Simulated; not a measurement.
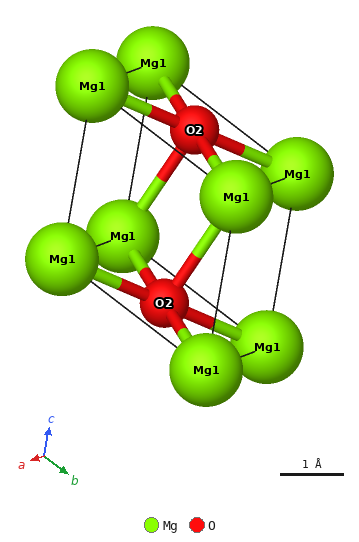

Fig. 1: The starting structure (ball-and-stick view of the reduced cell, seen slightly off an axis; atoms are numbered from 1 in the order of the input). An atom can appear more than once, as a periodic image. Near neighbours in the periodic cell (some may lie outside the picture): Mg has 6 O at 2.08 to 2.14 Å; O has 6 Mg at 2.08 to 2.14 Å.

## Geometry relaxation, with input and output: MgO

The run: geometry relaxation of MgO (I4/mmm, 2 atoms in the cell). Method and program: DFT PBEsol, scalar-relativistic, plane waves, PAW, no spin polarisation.

The structure derives from an entry of the Crystallography Open Database. It belongs to a series of runs on one base structure; here: film's bulk on the substrate's plane, third vector and atoms relaxed. Figures and captions count atoms from 1; the log counts them from 0 in places.

**The program's output**
```
Warning: crystal.symmetry: narrowed to the stabiliser of the k-point mesh — unitary ops 16 → 4; excluded 12 operations that carry a point of the 12×12×16 mesh (shift [0, 0, 0]) off the mesh (the run samples exactly the mesh kpoints.mp_grid names, as under crystal.symmetry.detect: false, and its converged state has the mesh's symmetry, not the crystal's; ε∞, the Born charges and the force constants of a linear response (`dielectric:` by the response, `phonons.method: dfpt`) are averaged over those of the crystal's operations that the state keeps within a tolerance, where `mesh_tensors`, `unaveraged_element` or `gamma_mean_max_change_ev_ang2` stands beside them; a row that `dielectric.field_direction` solves alone is averaged likewise, with nothing beside; a Γ-centred mesh of equal divisions is mapped onto itself by every operation and keeps the whole group, as does a half-shifted one under kpoints.further_shifts: images)
Engine: dft, x86_64-unknown-linux-gnu
Pseudopotentials: kind: paw
Pseudopotential: Mg, paw, valence charge 10, recommended cutoff 420 eV (normal), Mg.paw
Pseudopotential: O, paw, valence charge 6, recommended cutoff 420 eV (normal), O.paw
Functional definition: PBEsol
  exchange = pbesol_x
  correlation = pbesol_c
Crystal: 2 atoms, lattice volume = 18.542 Å³
Basis set: ecut = 420 eV, 339 PW (Γ), exchange–correlation on 40×40×40 points (8 copies of the dense FFT grid, shifted against one another)
Bands: 12, of which v1, the nominal top of the filled ones, is band 8 counted from 1 (7 counted from 0)
Symmetry: 4 space group operations
k-points: 632 of 2304
Non-local potential: Mg, projectors of the file, l = 0: 3, l = 1: 2, l = 2: 1
Non-local potential: O, projectors of the file, l = 0: 2, l = 1: 2, l = 2: 1
PAW form: soft (Blöchl's): semilocal exchange-correlation on the pseudo side does not see the compensation charge
PAW frozen core: Mg, regenerated for the run's functional, and the local potential with it (the file was generated under x = pbe(κ = 0.804, μ = 0.2195149727645171), c = pbe(β = 0.06672455060314922))
PAW frozen core: O, regenerated for the run's functional, and the local potential with it (the file was generated under x = pbe(κ = 0.804, μ = 0.2195149727645171), c = pbe(β = 0.06672455060314922))
PAW one-centre angular grid: Mg, 110 points (default); XC on 64 Gauss nodes
PAW one-centre angular grid: O, 110 points (default); XC on 64 Gauss nodes
Initial density: superposition of atomic densities (neutral atoms: chi_scale 0, normalization atom), corrected by the library's trained network
Initial wavefunctions: pseudopotential atomic-orbital guess
Functional: x = pbesol(κ = 0.804, μ = 0.12345679012345678), c = pbesol(β = 0.046)
SCF iter   1: F=—  HF=-2475.875171 eV  |F-HF|=—  |Δ(HF+E_count)|=         —  Δρ=1.47e-2  dr2=3.18e-2  ethr=1.77e-3  ⟨swp⟩=5.0  Hψ=42602  notcnv=0
preconditioner: auto → none  [insulator: Δε(μ)=4.543 eV  Ē_g=18.376 eV  σ=0.100 eV  W_gap=1.00  n_scr=8 (ndim 8)  ℏωp=24.4 eV  f_vac=0.000  D(μ)=0.00/eV (n_scr^D=0)  ε∞_Penn≈2.8]
SCF iter   2: F=—  HF=-2475.866491 eV  |F-HF|=—  |Δ(HF+E_count)|=   8.68e-3  Δρ=4.13e-3  dr2=3.08e-3  ethr=1.99e-4  ⟨swp⟩=1.9  Hψ=13479  notcnv=0
SCF iter   3: F=—  HF=-2475.865710 eV  |F-HF|=—  |Δ(HF+E_count)|=   7.82e-4  Δρ=6.66e-4  dr2=4.39e-5  ethr=1.93e-5  ⟨swp⟩=2.0  Hψ=9279  notcnv=0
SCF iter   4: F=—  HF=-2475.865690 eV  |F-HF|=—  |Δ(HF+E_count)|=   1.95e-5  Δρ=9.84e-5  dr2=7.30e-7  ethr=2.75e-7  ⟨swp⟩=2.4  Hψ=12175  notcnv=0
iter 5 did not close the SCF: its close was put off for the readings that it lacked (scf_convergence_deferred on its scf_iter line)
SCF iter   5: F=-2475.865689 eV  HF=-2475.865690 eV  |F-HF|=6.31e-8  |Δ(HF+E_count)|=   5.96e-7  Δρ=2.92e-5  dr2=6.65e-8  ethr=4.56e-9  ⟨swp⟩=2.5  Hψ=11421  notcnv=0
SCF iter   6: F=-2475.865689 eV  HF=-2475.865689 eV  |F-HF|=1.20e-10  |Δ(HF+E_count)|=   2.56e-8  Δρ=2.75e-6  dr2=6.15e-10  ethr=4.15e-10  ⟨swp⟩=2.3  Hψ=28495  notcnv=0
SCF 1 converged in 6 iterations: F = -2475.865689 eV  dr2 = 6.15e-10
  greatest PAW one-centre occupation: 1.000 electrons in one spin orbital (limit 2), on the Mg atom at site 0 (counted from 0), in its partial waves of l = 0
relax step   1: F+E_penalty+E_count = -2475.86568949 eV  Δ(F+E_penalty+E_count) = +0.000e0 eV  max|allowed force component| = 1.262e-29 eV/Å  Δτ_max = 0.0000 Å  P = +1.643 GPa  Ω = 18.542 Å³  fix = [a, b, gamma]  reactions: a +3.341, b +3.341 GPa; gamma -0.000 GPa/rad  (6 SCF iters, dr2 threshold 1.00e-7 eV, accepted)
Crystal: 2 atoms, lattice volume = 18.511 Å³
Initial density: handed on by an earlier stage of this run
Initial wavefunctions: those handed on with the density
iter 1 solved again at ethr=3.30e-8 eV; its pass at ethr=3.10e-3 eV (dr2=5.29e-6 eV) is discarded
SCF iter   1: F=—  HF=-2475.866142 eV  |F-HF|=—  |Δ(HF+E_count)|=         —  Δρ=2.26e-4  dr2=6.86e-6  ethr=3.30e-8  ⟨swp⟩=2.0  Hψ=51917  notcnv=0
preconditioner: auto → none  [insulator: Δε(μ)=4.691 eV  Ē_g=18.505 eV  σ=0.100 eV  W_gap=1.00  n_scr=8 (ndim 8)  ℏωp=24.4 eV  f_vac=0.000  D(μ)=0.00/eV (n_scr^D=0)  ε∞_Penn≈2.7]
SCF iter   2: F=—  HF=-2475.866126 eV  |F-HF|=—  |Δ(HF+E_count)|=   1.55e-5  Δρ=8.94e-5  dr2=1.10e-6  ethr=3.30e-8  ⟨swp⟩=2.3  Hψ=10385  notcnv=0
iter 3 did not close the SCF: its close was put off for the readings that it lacked (scf_convergence_deferred on its scf_iter line)
SCF iter   3: F=-2475.866126 eV  HF=-2475.866126 eV  |F-HF|=2.24e-9  |Δ(HF+E_count)|=   1.70e-7  Δρ=9.40e-6  dr2=9.72e-9  ethr=6.90e-9  ⟨swp⟩=2.3  Hψ=9962  notcnv=0
iter 4 did not close the SCF: its close was put off for the readings that it lacked (scf_convergence_deferred on its scf_iter line)
SCF iter   4: F=-2475.866126 eV  HF=-2475.866126 eV  |F-HF|=2.27e-11  |Δ(HF+E_count)|=   3.25e-9  Δρ=1.81e-6  dr2=3.48e-10  ethr=6.08e-11  ⟨swp⟩=2.2  Hψ=12588  notcnv=0
iter 5 did not close the SCF: its close was put off for the readings that it lacked (scf_convergence_deferred on its scf_iter line)
SCF iter   5: F=-2475.866126 eV  HF=-2475.866126 eV  |F-HF|=2.73e-12  |Δ(HF+E_count)|=  5.50e-11  Δρ=3.07e-7  dr2=6.04e-12  ethr=2.17e-12  ⟨swp⟩=2.4  Hψ=10080  notcnv=0
SCF iter   6: F=-2475.866126 eV  HF=-2475.866126 eV  |F-HF|=4.55e-13  |Δ(HF+E_count)|=  1.36e-12  Δρ=3.40e-8  dr2=1.02e-13  ethr=1.00e-12  ⟨swp⟩=1.0  Hψ=17696  notcnv=0
SCF 2 converged in 6 iterations: F = -2475.866126 eV  dr2 = 1.02e-13
relax step   2: F+E_penalty+E_count = -2475.86612627 eV  Δ(F+E_penalty+E_count) = -4.368e-4 eV  max|allowed force component| = 1.262e-29 eV/Å  Δτ_max = 0.0000 Å  P = +1.913 GPa  Ω = 18.511 Å³  energy of the carried Pulay correction = +1.348e-4 eV  fix = [a, b, gamma]  reactions: a +3.508, b +3.508 GPa; gamma -0.000 GPa/rad  (6 SCF iters, dr2 threshold 2.00e-7 eV, accepted)
Crystal: 2 atoms, lattice volume = 18.425 Å³
iter 1 solved again at ethr=2.37e-7 eV; its pass at ethr=3.10e-3 eV (dr2=3.79e-5 eV) is discarded
SCF iter   1: F=—  HF=-2475.866846 eV  |F-HF|=—  |Δ(HF+E_count)|=         —  Δρ=6.17e-4  dr2=5.08e-5  ethr=2.37e-7  ⟨swp⟩=2.0  Hψ=52337  notcnv=0
preconditioner: auto → none  [insulator: Δε(μ)=4.746 eV  Ē_g=18.559 eV  σ=0.100 eV  W_gap=1.00  n_scr=8 (ndim 8)  ℏωp=24.5 eV  f_vac=0.000  D(μ)=0.00/eV (n_scr^D=0)  ε∞_Penn≈2.7]
SCF iter   2: F=—  HF=-2475.866820 eV  |F-HF|=—  |Δ(HF+E_count)|=   2.60e-5  Δρ=2.42e-4  dr2=8.06e-6  ethr=2.37e-7  ⟨swp⟩=2.4  Hψ=10117  notcnv=0
iter 3 did not close the SCF: its close was put off for the readings that it lacked (scf_convergence_deferred on its scf_iter line)
SCF iter   3: F=-2475.866819 eV  HF=-2475.866819 eV  |F-HF|=1.58e-8  |Δ(HF+E_count)|=   1.27e-6  Δρ=2.57e-5  dr2=7.42e-8  ethr=5.04e-8  ⟨swp⟩=2.3  Hψ=9918  notcnv=0
iter 4 did not close the SCF: its close was put off for the readings that it lacked (scf_convergence_deferred on its scf_iter line)
SCF iter   4: F=-2475.866819 eV  HF=-2475.866819 eV  |F-HF|=1.02e-10  |Δ(HF+E_count)|=   2.37e-8  Δρ=4.73e-6  dr2=2.29e-9  ethr=4.64e-10  ⟨swp⟩=2.1  Hψ=12492  notcnv=0
iter 5 did not close the SCF: its close was put off for the readings that it lacked (scf_convergence_deferred on its scf_iter line)
SCF iter   5: F=-2475.866819 eV  HF=-2475.866819 eV  |F-HF|=3.27e-11  |Δ(HF+E_count)|=  3.75e-10  Δρ=7.87e-7  dr2=3.96e-11  ethr=1.43e-11  ⟨swp⟩=2.4  Hψ=10324  notcnv=0
SCF iter   6: F=-2475.866819 eV  HF=-2475.866819 eV  |F-HF|=4.55e-13  |Δ(HF+E_count)|=  1.36e-11  Δρ=9.36e-8  dr2=7.49e-13  ethr=1.00e-12  ⟨swp⟩=1.0  Hψ=21805  notcnv=0
SCF 3 converged in 6 iterations: F = -2475.866819 eV  dr2 = 7.49e-13
relax step   3: F+E_penalty+E_count = -2475.86681916 eV  Δ(F+E_penalty+E_count) = -6.929e-4 eV  max|allowed force component| = 1.262e-29 eV/Å  Δτ_max = 0.0000 Å  P = +2.654 GPa  Ω = 18.425 Å³  energy of the carried Pulay correction = +4.968e-4 eV  fix = [a, b, gamma]  reactions: a +3.958, b +3.958 GPa; gamma -0.000 GPa/rad  (6 SCF iters, dr2 threshold 2.00e-7 eV, accepted)
Initial wavefunctions: pseudopotential atomic-orbital guess (no wavefunctions were taken with the density)
iter 1 solved again at ethr=5.43e-8 eV; its pass at ethr=3.10e-3 eV (dr2=8.69e-6 eV) is discarded
SCF iter   1: F=—  HF=-2475.866365 eV  |F-HF|=—  |Δ(HF+E_count)|=         —  Δρ=6.77e-5  dr2=1.18e-7  ethr=5.43e-8  ⟨swp⟩=3.1  Hψ=62783  notcnv=0
preconditioner: auto → none  [insulator: Δε(μ)=4.741 eV  Ē_g=18.557 eV  σ=0.100 eV  W_gap=1.00  n_scr=8 (ndim 8)  ℏωp=24.5 eV  f_vac=0.000  D(μ)=0.00/eV (n_scr^D=0)  ε∞_Penn≈2.7]
SCF iter   2: F=—  HF=-2475.866352 eV  |F-HF|=—  |Δ(HF+E_count)|=   1.33e-5  Δρ=3.10e-5  dr2=2.05e-8  ethr=7.39e-10  ⟨swp⟩=2.0  Hψ=11977  notcnv=0
SCF iter   3: F=—  HF=-2475.866352 eV  |F-HF|=—  |Δ(HF+E_count)|=   4.71e-8  Δρ=4.29e-6  dr2=3.79e-10  ethr=1.28e-10  ⟨swp⟩=2.0  Hψ=10112  notcnv=0
iter 4 did not close the SCF: its close was put off for the readings that it lacked (scf_convergence_deferred on its scf_iter line)
SCF iter   4: F=-2475.866352 eV  HF=-2475.866352 eV  |F-HF|=1.09e-11  |Δ(HF+E_count)|=   1.24e-9  Δρ=3.85e-7  dr2=6.22e-12  ethr=2.37e-12  ⟨swp⟩=2.6  Hψ=12122  notcnv=0
iter 5 did not close the SCF: its close was put off for the readings that it lacked (scf_convergence_deferred on its scf_iter line)
SCF iter   5: F=-2475.866352 eV  HF=-2475.866352 eV  |F-HF|=0.00e0  |Δ(HF+E_count)|=  1.14e-11  Δρ=8.25e-8  dr2=3.96e-13  ethr=1.00e-12  ⟨swp⟩=1.0  Hψ=7584  notcnv=0
iter 6 did not close the SCF: its close was put off for the readings that it lacked (scf_convergence_deferred on its scf_iter line)
SCF iter   6: F=-2475.866352 eV  HF=-2475.866352 eV  |F-HF|=0.00e0  |Δ(HF+E_count)|=  9.09e-13  Δρ=4.38e-9  dr2=1.37e-15  ethr=1.00e-12  ⟨swp⟩=1.0  Hψ=7584  notcnv=0
iter 7 did not close the SCF: its close was put off for the readings that it lacked (scf_convergence_deferred on its scf_iter line)
SCF iter   7: F=-2475.866352 eV  HF=-2475.866352 eV  |F-HF|=9.09e-13  |Δ(HF+E_count)|=  4.55e-13  Δρ=9.69e-10  dr2=7.01e-17  ethr=1.00e-12  ⟨swp⟩=1.0  Hψ=7584  notcnv=0
SCF iter   8: F=-2475.866352 eV  HF=-2475.866352 eV  |F-HF|=0.00e0  |Δ(HF+E_count)|=    0.00e0  Δρ=1.10e-10  dr2=1.37e-18  ethr=1.00e-12  ⟨swp⟩=1.6  Hψ=18076  notcnv=0
SCF 4 converged in 8 iterations: F = -2475.866352 eV  dr2 = 1.37e-18
relax step   4: F+E_penalty+E_count = -2475.86635165 eV  Δ(F+E_penalty+E_count) = +4.675e-4 eV  max|allowed force component| = 1.223e-29 eV/Å  Δτ_max = 0.0000 Å  P = +2.605 GPa  Ω = 18.425 Å³  fix = [a, b, gamma]  reactions: a +3.929, b +3.929 GPa; gamma +0.000 GPa/rad  stress off target by 4.30e-2 GPa on what of the cell is left free  SCF on the basis re-selected at this cell (its energy is not comparable with the rows above)  (8 SCF iters)
```

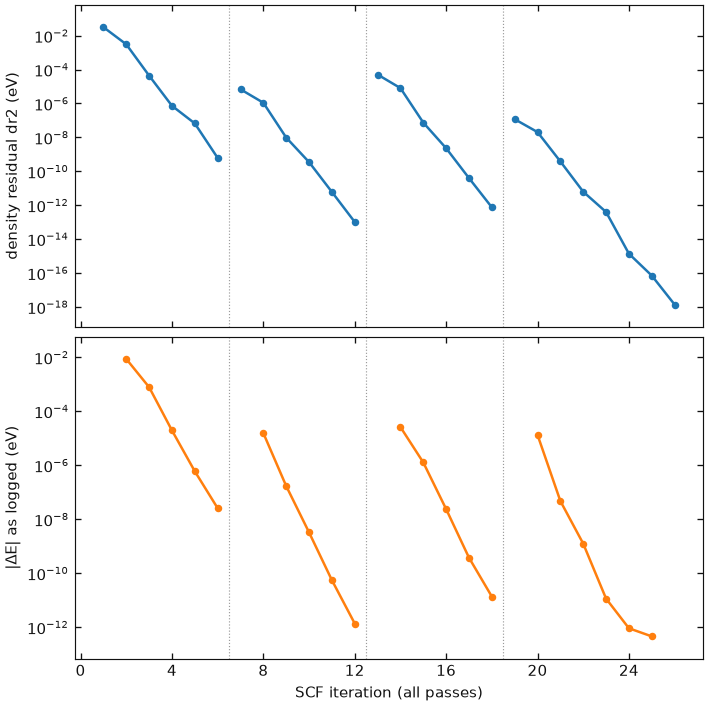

Fig. 2: Convergence of the self-consistent field: density residual dr2 and size of the energy change against the SCF iteration. The dotted lines part the SCF passes of the relaxation: geometry steps, rejected trials and re-solves on a re-selected basis. The passes take 6, 6, 6 and 8 iterations.

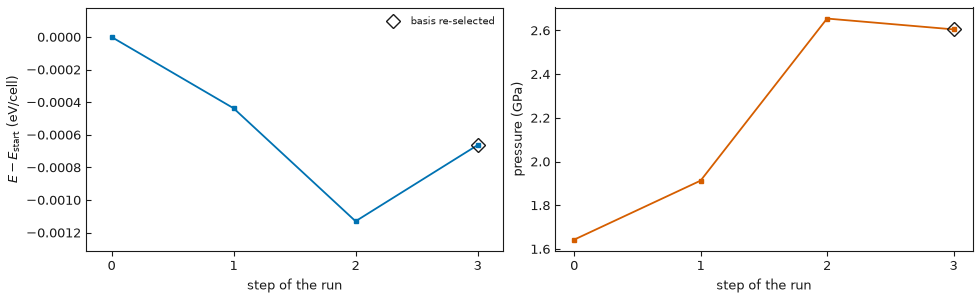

Fig. 3: Progress of the relaxation, step by step (the first geometry is step 0 here and step 1 in the log).

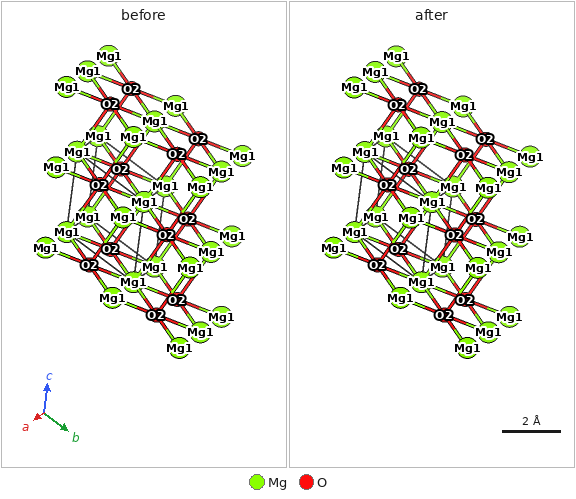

Fig. 4: Before (left) and after (right) the relaxation, at one scale (ball-and-stick view of the reduced cell, repeated 2 × 2 × 2, seen slightly off an axis). The atoms keep their places relative to the cell (all moves are under 0.005 Å). Cell: a = b stay at 2.946 Å, c 2.984 → 2.974 Å (−0.3 %), α 119.6° → 119.7°, β 119.6° → 119.7°. Volume −0.6 %. Among the contacts that change: Mg1–O2 2.136 → 2.122 Å. The space group stays I4/mmm (No. 139). After 2 geometry steps the energy has fallen by 1.1 meV per cell of the calculation. All forces vanish by symmetry, so only the cell relaxes. Pressure: 1.64 GPa at the start and 2.60 GPa at the end. A last SCF at the same geometry on a re-selected plane-wave basis shifts the energy by +0.5 meV per cell of the calculation. (Atoms are counted from 1 in the order of the input.)

```
basis re-selected at this cell: Δ(F+E_penalty+E_count) = +4.675e-4 eV, ΔP = -0.050 GPa vs the last step (what re-selecting the basis moved, of the pressure what is left beyond the Pulay correction that the steps carried, after the strain that the cell walked since its last selection, with what the two solves' SCF thresholds leave and, on support functions, any second-order correction that the steps lacked; it is no measure of the basis error at this ecutwfc). This SCF's stress stands 4.30e-2 GPa from its target on what of the cell is left free (relax.cell.stress_tol is 1.00e-1 GPa) and its largest allowed force component is 1.22e-29 eV/Å (relax.f_tol is 1.00e-2 eV/Å): within both
SCF converged after 8 iterations
Free energy (F): -2475.866352 eV
Harris-Foulkes:  -2475.866352 eV  (|F-HF|=0.00e0)
Internal energy: -2475.866352 eV  (E = F + TS)
E sigma→0 (E₀):  -2475.866352 eV
Fermi energy:    10.581235 eV
--- Per-component energies (eV) ---
  E_band       = -289.211566
  E_kinetic    = 255.408618
  E_local      = -1592.520690  (includes V_loc(G=0)·N_el)
  E_nonlocal   = 143.777590
  E_hartree    = 549.679716
  E_xc         = -104.055593
  E_vxc        = -134.085234  (∫ρ·V_xc dr)
  E_paw        = -433.057327  (= ΣΔE_a)
  E_vpaw       = -61.153828  (= ΣTr[D̂ρ^β])
  E_aug_tail   = 0.002546  (compensation charges beyond the density's cutoff)
  E_ewald      = -1295.195362
  E_core_change = 0.094150  (= ΣΔE_core)
  E_smearing   = -0.000000  (= −TS)
  E_closure    = 0.000000  (closes the sum)
  Σ components = -2475.866352   (vs F -2475.866352, Δ=0.00e0)
--- Forces (eV/Å), atoms counted from 1 ---
  atom   1  Mg    -0.00000000     0.00000000     0.00000000
  atom   2  O     -0.00000000     0.00000000     0.00000000
  max |Σ_I F_I| component: 2.60e-29 eV/Å
--- Stress (GPa, compression-positive) ---
        3.928805      -0.000035       0.000174
       -0.000035       3.928805       0.000174
        0.000174       0.000174      -0.043047
  P = ⅓ Tr σ = 2.6049 GPa (26.049 kbar)
--- Band table (eV; the first three rows and the last of 632) ---
  k-point 0: bands = ["-63.6186", "-30.5380", "-30.5284", "-30.5284", "-9.0806", "8.1732", "8.1732", "8.2107", "12.9518", "23.8097", "24.0088", "24.0088"]
  k-point 1: bands = ["-63.6181", "-30.5414", "-30.5295", "-30.5295", "-9.0228", "7.8902", "8.1133", "8.1133", "13.3118", "23.0407", "24.1523", "24.1523"]
  k-point 2: bands = ["-63.6168", "-30.5508", "-30.5327", "-30.5327", "-8.8571", "7.1505", "7.9480", "7.9480", "14.1731", "21.6878", "24.5520", "24.5520"]
  k-point 631: bands = ["-63.6055", "-30.6091", "-30.5683", "-30.5629", "-7.4499", "4.0405", "6.7262", "6.8406", "17.0970", "18.1983", "21.3803", "26.9838"]
--- Relaxed structure (3 steps of the walk, 3 accepted, 1 SCFs on fresh bases) ---
  F+E_penalty+E_count = -2475.86635165 eV   max|allowed force component| = 1.223e-29 eV/Å   (the final SCF, on the basis selected at the relaxed cell)
  cell:  # Å, volume = 18.4251 Å³
    - [2.9464519438997, -3.0060942770217585e-13, -1.3309578474557013e-6]
    - [-3.0060942770217595e-13, 2.9464519438997, -1.3309578474505274e-6]
    - [1.4732250071080226, 1.4732250071080226, 2.122324753687415]
  atoms:
    - { symbol: Mg, position: [9.228865897947315e-36, 1.1271502666101704e-35, -2.2543005332585947e-35] }
    - { symbol: O, position: [0.49999999999999994, 0.49999999999999994, 1.0587911840678754e-22] }
```

**Trajectory as extended XYZ (Å, eV, eV/Å), 4 frames, from step=1 to step=4**
```
2
Lattice="2.9465 0.0000 0.0000 0.0000 2.9465 0.0000 1.4732 1.4732 2.1358" Properties=species:S:1:pos:R:3:forces:R:3 step=1 energy=-2475.86569 pressure_GPa=1.64
Mg    0.0000    0.0000    0.0000    0.0000   0.0000   0.0000
O     1.4732    1.4732    0.0000    0.0000   0.0000   0.0000
2
Lattice="2.9465 0.0000 0.0000 0.0000 2.9465 0.0000 1.4732 1.4732 2.1322" Properties=species:S:1:pos:R:3:forces:R:3 step=2 energy=-2475.86613 pressure_GPa=1.91
Mg    0.0000    0.0000    0.0000    0.0000   0.0000   0.0000
O     1.4732    1.4732    0.0000    0.0000   0.0000   0.0000
2
Lattice="2.9465 0.0000 -0.0000 0.0000 2.9465 -0.0000 1.4732 1.4732 2.1223" Properties=species:S:1:pos:R:3:forces:R:3 step=3 energy=-2475.86682 pressure_GPa=2.65
Mg    0.0000    0.0000    0.0000    0.0000   0.0000   0.0000
O     1.4732    1.4732    0.0000    0.0000   0.0000   0.0000
2
Lattice="2.9465 0.0000 -0.0000 0.0000 2.9465 -0.0000 1.4732 1.4732 2.1223" Properties=species:S:1:pos:R:3:forces:R:3 step=4 energy=-2475.86635 pressure_GPa=2.60
Mg    0.0000    0.0000    0.0000    0.0000   0.0000   0.0000
O     1.4732    1.4732    0.0000    0.0000   0.0000   0.0000
```

This output came from the following input.

**Input file**
```yaml
crystal:
  lattice:
    - [2.9464519439, 0.0, 0.0]
    - [0.0, 2.9464519439, 0.0]
    - [1.4732259719, 1.4732259719, 2.135839827]
  atoms:
    - { symbol: Mg, position: [0.0, 0.0, 0.0] }
    - { symbol: O, position: [0.5, 0.5, 0.0] }
basis:
  ecutwfc: 420
kpoints:
  mp_grid: { grid: [12, 12, 16] }
hamiltonian:
  xc: pbesol
scf:
  occupations: { method: gaussian, width: 0.1 }
output:
  forces: true
  stress: true
  eigenvalues: true
relax:
  adjacent_minimum: "off"
  f_tol: 0.01
  max_steps: 50
  cell: { fix: [a, b, gamma], stress_tol: 0.1 }
```

Command:
```bash
dft run input.yaml --threads 2 --pin off --max-ram 5120MiB --backend cpu --events-out ev --progress --plain --runs-dir out
```

**Results in brief**

```csv
quantity,value
outcome,converged
space group (tolerance 0.01 Å),I4/mmm (139)
electrons treated,16
free energy,−2475.8664 eV
Fermi energy,10.581 eV
gap on the k-point mesh,4.74 eV
pressure,2.60 GPa
final volume,18.43 Å³
largest force (length of the vector) at the end,under 0.001 eV/Å
final cell,"a = 2.946 Å, b = 2.946 Å, c = 2.974 Å, α = 60.31°, β = 60.31°, γ = 90.00°"
hardware,"2 threads of Intel Xeon @ 2.50GHz (Skylake/Cascade Lake), 32 GiB of memory available, shared host"
wall time,21 s (CPU time 41 s)
peak memory,0.5 GiB
```

**Notes**

The program warns: the k-point mesh lowers the symmetry that the run can use.
